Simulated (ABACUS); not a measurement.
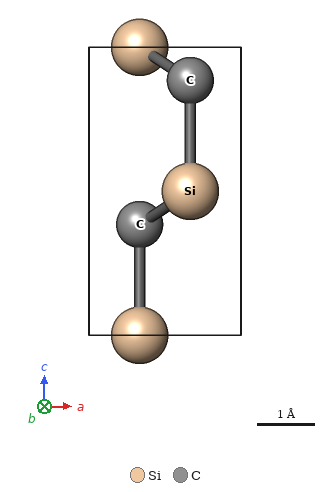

*The input geometry (ball-and-stick view of the cell of the calculation, along the b axis).*

Near neighbours in the crystal (not all of them lie inside the picture): Si has 4 C at 1.88 to 1.96 Å; C has 4 Si at 1.88 to 1.96 Å.

**Single-point calculation at one volume of an equation of state of SiC (part 1 of 2)**

- system: SiC (P6₃mc, 4 atoms in the cell)
- method: Kohn-Sham DFT of a periodic cell, r2SCAN, SG15 ONCV 1.2 PBE, no spin polarisation (ABACUS 3.10.1)

The structure derives from an entry of the Crystallography Open Database. It belongs to a series of runs on one base structure; here: volume scaled by 1.02.

### Log
```
ABACUS v3.10.1

               Atomic-orbital Based Ab-initio Computation at UStc

 ------------------------------------------------------------------------------------

 READING GENERAL INFORMATION
                           global_out_dir = OUT.SiC/
                           global_in_card = INPUT
                               pseudo_dir = ./
                              orbital_dir =
                                    DSIZE = 4
                                    GSIZE = 1

 READING UNITCELL INFORMATION
                                    ntype = 2
                  lattice constant (Bohr) = 5.85129
              lattice constant (Angstrom) = 3.09637

 READING ATOM TYPE 1
                               atom label = Si
                      L=0, number of zeta = 1
                      L=1, number of zeta = 1
                      L=2, number of zeta = 1
             number of atom for this type = 2

 READING ATOM TYPE 2
                               atom label = C
                      L=0, number of zeta = 1
                      L=1, number of zeta = 1
                      L=2, number of zeta = 1
             number of atom for this type = 2

                        TOTAL ATOM NUMBER = 4
DIRECT COORDINATES
    atom                   x                   y                   z     mag                  vx                  vy                  vz
taud_Si1            0.6666666667        0.3333333333        0.5000000000  0.0000        0.0000000000        0.0000000000        0.0000000000
taud_Si2            0.3333333333        0.6666666667        0.0000000000  0.0000        0.0000000000        0.0000000000        0.0000000000
taud_C1            0.6666666667        0.3333333333        0.8850000000  0.0000        0.0000000000        0.0000000000        0.0000000000
taud_C2            0.3333333333        0.6666666667        0.3850000000  0.0000        0.0000000000        0.0000000000        0.0000000000

                          Volume (Bohr^3) = 284.721
                             Volume (A^3) = 42.1912

 Lattice vectors: (Cartesian coordinate: in unit of a_0)
                   +1                  +0                  +0
                 -0.5           +0.866025                  +0
                   +0                  +0            +1.64109
 Reciprocal vectors: (Cartesian coordinate: in unit of 2 pi/a_0)
                   +1            +0.57735                  -0
                   -0             +1.1547                  -0
                   +0                  -0            +0.60935
 The esolver type has been set to : ksdft_pw

                PAO radial cut off (Bohr) = 10

 Read in pseudopotential file is Si_ONCV_PBE-1.2.upf
                     pseudopotential type = NC
          exchange-correlation functional = PBE
                 nonlocal core correction = 0
                        valence electrons = 4
                                     lmax = 1
                           number of zeta = 0
                     number of projectors = 4
                           L of projector = 0
                           L of projector = 0
                           L of projector = 1
                           L of projector = 1
 XC functional updated to : MGGA_X_R2SCAN+MGGA_C_R2SCAN
          exchange-correlation functional = MGGA_X_R2SCAN+MGGA_C_R2SCAN
                PAO radial cut off (Bohr) = 10

 Read in pseudopotential file is C_ONCV_PBE-1.2.upf
                     pseudopotential type = NC
          exchange-correlation functional = PBE
                 nonlocal core correction = 0
                        valence electrons = 4
                                     lmax = 1
                           number of zeta = 0
                     number of projectors = 4
                           L of projector = 0
                           L of projector = 0
                           L of projector = 1
                           L of projector = 1
 XC functional updated to : MGGA_X_R2SCAN+MGGA_C_R2SCAN
          exchange-correlation functional = MGGA_X_R2SCAN+MGGA_C_R2SCAN
     initial pseudo atomic orbital number = 0

 SETUP THE ELECTRONS NUMBER
            electron number of element Si = 4
      total electron number of element Si = 8
             electron number of element C = 4
       total electron number of element C = 8
            AUTOSET number of electrons:  = 16
                           occupied bands = 8
                                   NBANDS = 12
                                   NLOCAL = 36

 SETUP THE PLANE WAVE BASIS
 energy cutoff for charge/potential (unit:Ry) = 380
            fft grid for charge/potential = [ 40, 40, 60 ]
                        fft grid division = [ 1, 1, 1 ]
        big fft grid for charge/potential = [ 40, 40, 60 ]
                                     nbxx = 96000
                                     nrxx = 96000

 SETUP PLANE WAVES FOR CHARGE/POTENTIAL
                    number of plane waves = 35615
                         number of sticks = 913

 PARALLEL PW FOR CHARGE/POTENTIAL
     PROC   COLUMNS(POT)             PW
        1            913          35615
 --------------- sum -------------------
        1            913          35615
                            number of |g| = 1696
                                  max |g| = 329.401
                                  min |g| = 0

----------- Double Check Mixing Parameters Begin ------------
mixing_type: broyden
mixing_beta: 0.7
mixing_gg0: 1
mixing_gg0_min: 0.1
mixing_ndim: 8
----------- Double Check Mixing Parameters End ------------

 LATTICE VECTORS: (CARTESIAN COORDINATE: IN UNIT OF A0)
                   +1                  +0                  +0
                 -0.5           +0.866025                  +0
                   +0                  +0            +1.64109
                       right hand lattice = 1
                                   NORM_A = 1
                                   NORM_B = 1
                                   NORM_C = 1.64109
                           ALPHA (DEGREE) = 90
                           BETA  (DEGREE) = 90
                           GAMMA (DEGREE) = 120

 The lattice vectors have been changed (STRU_SIMPLE.cif)

(for optimal symmetric configuration:)
                             BRAVAIS TYPE = 4
                     BRAVAIS LATTICE NAME = 04. Hexagonal cell
                                    ibrav = 4
                                    IBRAV = 4
                                  BRAVAIS = HEXAGONAL CELL
                       LATTICE CONSTANT A = 1
                                C/A RATIO = 1.64109
Original cell was already a primitive cell.
                        ROTATION MATRICES = 24
              PURE POINT GROUP OPERATIONS = 6
                   SPACE GROUP OPERATIONS = 12
                                       C2 = 0
                                       C3 = 2
                                       C4 = 0
                                       C6 = 0
                                       S1 = 3
                                       S3 = 0
                                       S4 = 0
                                       S6 = 0
                              POINT GROUP = C_3v
                                       C2 = 1
                                       C3 = 2
                                       C4 = 0
                                       C6 = 2
                                       S1 = 6
                                       S3 = 0
                                       S4 = 0
                                       S6 = 0
               POINT GROUP IN SPACE GROUP = C_6v

 SETUP K-POINTS
                                    nspin = 1
                   Input type of k points = Monkhorst-Pack(Gamma)
                                   nkstot = 108
                       right hand lattice = 1
(for reciprocal lattice: )
                             BRAVAIS TYPE = 4
                     BRAVAIS LATTICE NAME = 04. Hexagonal cell
                                    ibrav = 4
                       right hand lattice = 1
(for k-lattice: )
                             BRAVAIS TYPE = 4
                     BRAVAIS LATTICE NAME = 04. Hexagonal cell
                                    ibrav = 4
                       right hand lattice = 1
                        ROTATION MATRICES = 24
                               nkstot_ibz = 14
K-POINTS REDUCTION ACCORDING TO SYMMETRY
     IBZ    DIRECT_X    DIRECT_Y    DIRECT_Z  WEIGHT  ibz2bz
       1  0.00000000  0.00000000  0.00000000  0.0093       0
       2 -0.16666667  0.16666667  0.00000000  0.0556       1
       3 -0.33333333  0.33333333  0.00000000  0.0556       2
       4  0.50000000  0.50000000  0.00000000  0.0278       3
       5 -0.16666667  0.33333333  0.00000000  0.0556       7
       6  0.50000000  0.33333333  0.00000000  0.1111       8
       7  0.33333333  0.33333333  0.00000000  0.0185      14
       8  0.00000000  0.00000000  0.33333333  0.0185      36
       9 -0.16666667  0.16666667  0.33333333  0.1111      37
      10 -0.33333333  0.33333333  0.33333333  0.1111      38
      11  0.50000000  0.50000000  0.33333333  0.0556      39
      12 -0.16666667  0.33333333  0.33333333  0.1111      43
      13  0.50000000  0.33333333  0.33333333  0.2222      44
      14  0.33333333  0.33333333  0.33333333  0.0370      50

                               nkstot now = 14
[... K-POINTS DIRECT COORDINATES: 14 rows ...]

           k-point number in this process = 4
       minimum distributed K point number = 3
[... stars of the k points ...]

[... K-POINTS CARTESIAN COORDINATES: 4 rows ...]

[... K-POINTS DIRECT COORDINATES: 4 rows ...]

 SETUP PLANE WAVES FOR WAVE FUNCTIONS
     energy cutoff for wavefunc (unit:Ry) = 95
              fft grid for wave functions = [ 40, 40, 60 ]
                    number of plane waves = 6087
                         number of sticks = 283

 PARALLEL PW FOR WAVE FUNCTIONS
     PROC   COLUMNS(POT)             PW
        1            283           6087
 --------------- sum -------------------
        1            283           6087

 SETUP NONLOCAL PSEUDOPOTENTIALS IN PLANE WAVE BASIS
 Si non-local projectors:
 projector 1 L=0
 projector 2 L=0
 projector 3 L=1
 projector 4 L=1
 C non-local projectors:
 projector 1 L=0
 projector 2 L=0
 projector 3 L=1
 projector 4 L=1
      TOTAL NUMBER OF NONLOCAL PROJECTORS = 32

 Init Non-Local PseudoPotential table :
 Init Non-Local-Pseudopotential done.

                                     npwx = 4475

 -------------------------------------------
 SELF-CONSISTENT
 -------------------------------------------
                                 init_chg = atomic

 PW ALGORITHM --------------- ION=   1  ELEC=   1--------------------------------

 Density error is 0.647121441539
                          Error Threshold = 0.01
----------------------------------------------------------
     Energy           Rydberg                 eV
----------------------------------------------------------
 E_KohnSham     -38.4426799259       -523.0394933822
 E_Harris       -36.3072210099       -493.9850842796
 E_Fermi        0.7075690451         9.6269707417
----------------------------------------------------------

 PW ALGORITHM --------------- ION=   1  ELEC=   2--------------------------------

 Density error is 0.039750696944
                          Error Threshold = 0.00404450900962
----------------------------------------------------------
     Energy           Rydberg                 eV
----------------------------------------------------------
 E_KohnSham     -38.5974032048       -525.1446115882
 E_Harris       -39.0028721704       -530.6612998829
 E_Fermi        0.7897606551         10.7452449662
----------------------------------------------------------

 PW ALGORITHM --------------- ION=   1  ELEC=   3--------------------------------
```

The command was `OMP_NUM_THREADS=1 mpirun -np 4 abacus > log`.
